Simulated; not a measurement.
**AlAs (F-43m): refractive index against wavelength**

The refractive index of AlAs (F-43m) below the direct gap (2.05 eV on the mesh) is read from one computed spectrum, n = √(Re ε).

The structure is cubic, space group F-43m (No. 216). Conventional cell: a = 5.661 Å, b = 5.661 Å, c = 5.661 Å, α = 90.00°, β = 90.00°, γ = 90.00°. Around As on site c lie 4 Al at 2.45 Å. Around Al on site a lie 4 As at 2.45 Å.

Method: PBE, independent particles, k-mesh 8×8×8 with interpolation inside its cells, Gaussian parameter 0.1 eV.

Launch of the response step: `dft run input.yaml --threads 4 --pin off --max-ram 8192MiB --backend cpu --events-out ev --progress --plain --runs-dir out`. The run took 5 s, on 4 threads of Arm Neoverse V1 (shared host).

| wavelength (nm) | photon energy E (eV) | n |
| --- | --- | --- |
| 3000 | 0.413 | 3.1551 |
| 2000 | 0.620 | 3.1722 |
| 1550 | 0.800 | 3.1933 |
| 1310 | 0.946 | 3.2152 |
| 1064 | 1.165 | ? |
| 850 | 1.459 | 3.3321 |

In the single-oscillator model n² − 1 = E₀E_d/(E₀² − E²), so 1/(n² − 1) = E₀/E_d − E²/(E₀E_d) is linear in E².

Working, on the rows shown:

| x = E² (eV²) | y = 1/(n² − 1) |
| --- | --- |
| 0.170801 | 0.111674 |
| 0.384302 | 0.110341 |
| 0.639837 | 0.108729 |
| 0.895757 | 0.107095 |
| 2.12762 | 0.0989816 |

Means: x̄ = 0.84366, ȳ = 0.10736. Σ(x − x̄)(y − ȳ) = -0.01532, Σ(x − x̄)² = 2.357. Slope = -0.01532 / 2.357 = -0.006502; intercept = ȳ − slope · x̄ = 0.11285. Turned back into n, the line misses the rows shown by at most 0.00094.

Fill in the last column of the withheld row.

At x = 1.3578 the line gives y = 0.10402, that is 3.2578. The run gave 3.2566, so the interpolation is off by 0.0012, 0.7 % of the range in the table.

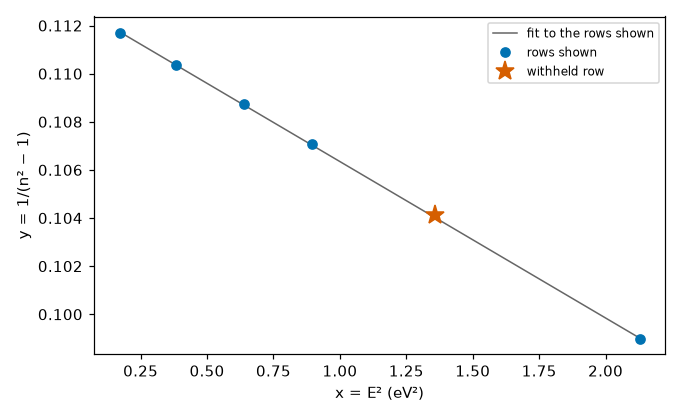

Refitted with all rows, the slope is -0.006487 and the intercept 0.11285. These give E₀ = √(intercept/−slope) = 4.17 eV and E_d = E₀/intercept = 37.0 eV; E₀ is 2.0 times the direct gap. The electronic limit at long wavelengths, without lattice vibrations, is n = √(1 + 1/intercept) = 3.140. Excitons are left out and so are local fields; PBE gaps are as a rule too small. Spin-orbit coupling is left out.
